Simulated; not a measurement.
# Se: how the Seebeck coefficient falls with doping

Selenium (Se), trigonal, space group P3₂21 (No. 154), a = 4.355 Å and c = 4.949 Å. The bands were computed in the unnamed code with PBE and spin–orbit coupling on 18 × 18 × 10 k-points. The curves assume rigid bands and one relaxation time τ for all carriers. The cell is the measured one.

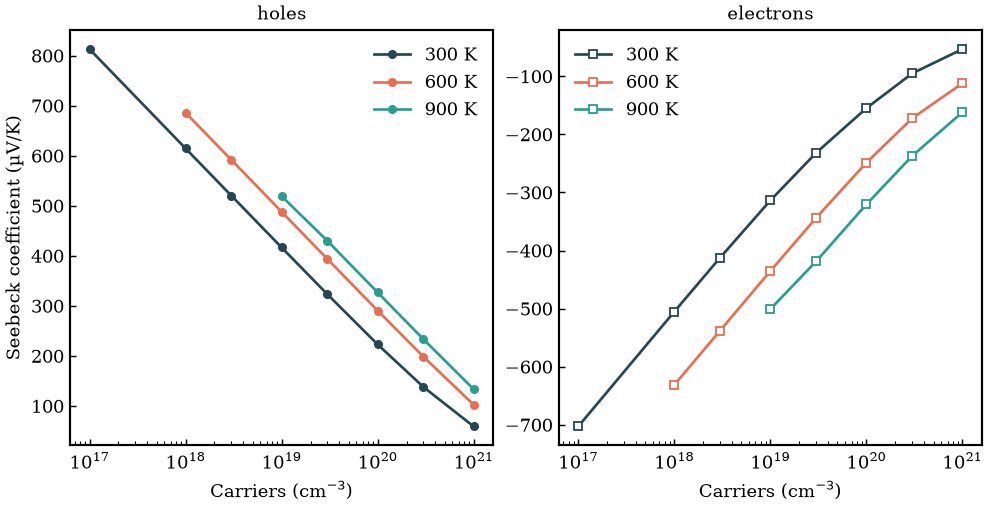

With 10²⁰ carriers per cm³ at 300 K, holes give 223 µV/K and electrons −155 µV/K. The density-of-states masses at 300 K, all valleys counted, are 2.8 m_e for holes and 0.62 m_e for electrons; the heavier side has the larger |S|. Between 10¹⁸ and 10¹⁹ cm⁻³ |S| of holes falls by 198 µV/K, close to (k_B/e) ln 10 = 198 µV/K, the step per tenfold doping when carriers are few enough for Boltzmann statistics. At every doping shown |S| is larger at 900 K than at 300 K. Hot, lightly doped points are missing where electrons and holes conduct together: their S depends on the gap, and PBE tends to make it too small.

Wall times in the study that this comes from, which may hold more runs than are used here (Se, 3 atoms), all on 2 threads of AMD EPYC 9R45 (Zen 5), shared host:

| program | run | level | k-mesh | cutoff | dense mesh | runs | wall time |
| --- | --- | --- | --- | --- | --- | --- | --- |
| unnamed code | SCF | PBE | 6×6×4 | 420 eV | – | 1 | 0.69 s |
| unnamed code | relaxation of atoms | PBE | 9×9×6 | 420 eV | – | 1 | 9 s |
| unnamed code | SCF, dense-mesh levels and bands, from a saved state | PBE | 9×9×6 | 420 eV | 18×18×12 | 1 | 11 s |
| unnamed code | SCF and states at listed k-points, from a saved state | PBE | 9×9×6 | 420 eV | – | 3 | 2.3 to 7.3 s each |
| BoltzTraP2 | BoltzTraP2 interpolation and integration | PBE | – | – | 18×18×12 | 1 | 2.8 s |
| unnamed code | relaxation of atoms and states at listed k-points | PBE | 6×6×4 | 420 eV | – | 6 | 2.3 to 5.6 s each |
| unnamed code | DFPT phonons | PBE | 9×9×6 | 420 eV | – | 1 | 95 s |
| unnamed code | SCF | PBE, spin-orbit | 9×9×6 | 420 eV | – | 1 | 10 s |
| unnamed code | SCF, dense-mesh levels and bands, from a saved state | PBE, spin-orbit | 9×9×6 | 420 eV | 18×18×10 | 1 | 64 s |
| unnamed code | SCF and states at listed k-points, from a saved state | PBE, spin-orbit | 9×9×6 | 420 eV | – | 3 | 15 to 41 s each |
